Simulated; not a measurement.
System: EuAs, space group P-6m2.

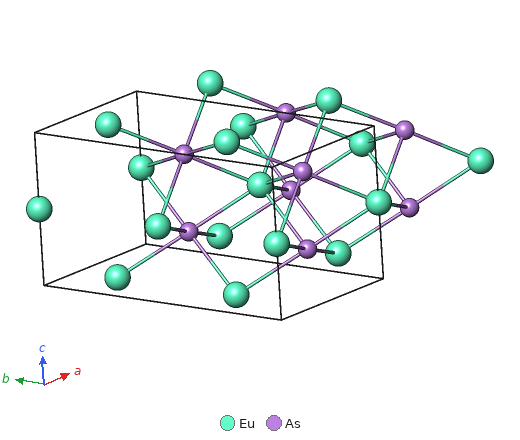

The structure (europium green, arsenic purple). Bonds to atoms that aren't drawn are left out. 2×1×1 cells are drawn. Some periodic images of atoms are drawn too.

It takes space group P-6m2 (No. 187, hexagonal). The conventional cell has a = 4.619 Å, b = 4.619 Å, c = 6.209 Å, α = 90.00°, β = 90.00°, γ = 120.00°. Eu has 6 As at 3.10 Å nearest. Nearest to Eu lie 6 As at 3.07 Å. As has 1 As at 3.06 Å and 6 Eu at 3.07 to 3.10 Å nearest. Farther neighbours are not listed.

```xyz
8
Lattice="4.6189 0.0000 0.0000 -4.6189 8.0002 0.0000 0.0000 0.0000 6.2090" Properties=species:S:1:pos:R:3 pbc="T T T"
Eu    0.0000    0.0000    3.1045
Eu   -2.3095    4.0001    3.1045
Eu    0.0000    2.6667    0.0000
Eu   -2.3095    6.6668    0.0000
As    2.3095    1.3334    4.6797
As    0.0000    5.3335    4.6797
As    2.3095    1.3334    1.5293
As    0.0000    5.3335    1.5293
```

Method: LDA with U = 6 eV on Eu f; plane-wave spin-polarised DFT, collinear, default PAW files, self-consistent single point. Run with cutoff 420 eV, 10×5×6 k-mesh, Fermi-Dirac occupations, smearing width 0.1 eV, search for lower states off, initial order antiferro q=(0,1/2,0) +--+, supercell matrix ([1, 0, 0], [0, 2, 0], [0, 0, 1]), start orbitals atoms, PAW set soft 2, starting moments 7 -7 -7 7 0 0 0 0 μB. Functional: LDA with U = 6 eV on Eu f. The cell is a computed entry of a database, at its computed volume; whether it is the phase that this substance takes at low temperature was not checked, so the results belong to this structure alone. The program's own search for lower states was off in the run that this rests on. The 4f shell is half filled, so it carries no orbital moment to first order.

Question: Give the site moment at this level of theory.

By Hund's rule a half-filled 4f shell holds seven parallel spins, so Eu carries about 7 μB. Opposed moments of equal size cancel, so the cell has no net moment. Symmetry leaves 3 kinds of site among the 8 atoms, and equivalent atoms carry values of equal size. Of the site moment by atom, the largest in size is 6.87 μB, on Eu1.

Site moment by atom:

```csv
atom,site moment (μB)
Eu1,6.87
Eu2,-6.87
Eu3,-6.86
Eu4,6.86
As5,0.00
As6,0.00
As7,0.00
As8,0.00
```

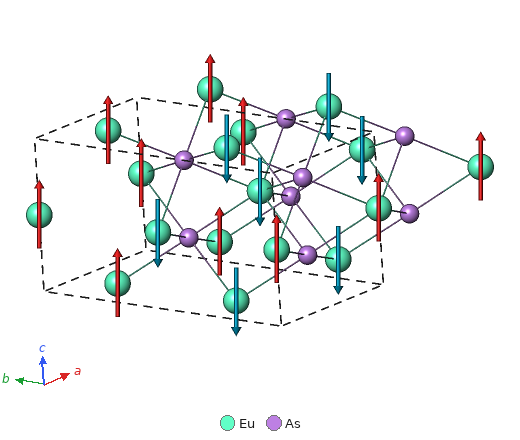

Site moment as arrows, the longest 6.87 μB. Up and down stand for the sign. Arrows give size and sign along the axis of quantisation, drawn up and down the page. The two directions have two colours.

Run time: 66 s on 4 threads of Arm Neoverse V2, shared host (SCF, LDA+U, spin-polarised, EuAs, 8 atoms, k-mesh 10×5×6, cutoff 420 eV).

[Logs and program files are shortened in this print: banners, set-up blocks, solver, clock and traceback lines can be left out without a mark of their own.]

[Logs are printed without paths, hosts, clocks, repeated set-up lines and the standing remarks that a program may print on its own settings, such as how far it seeks lower states.]

[Hosts, paths, dates, database ids (printed as entryN), source tags and the programs' standing remarks are cut or masked in the printed files.]

[Where a cell is said to come from a database of computed structures, the database is the Materials Project.]
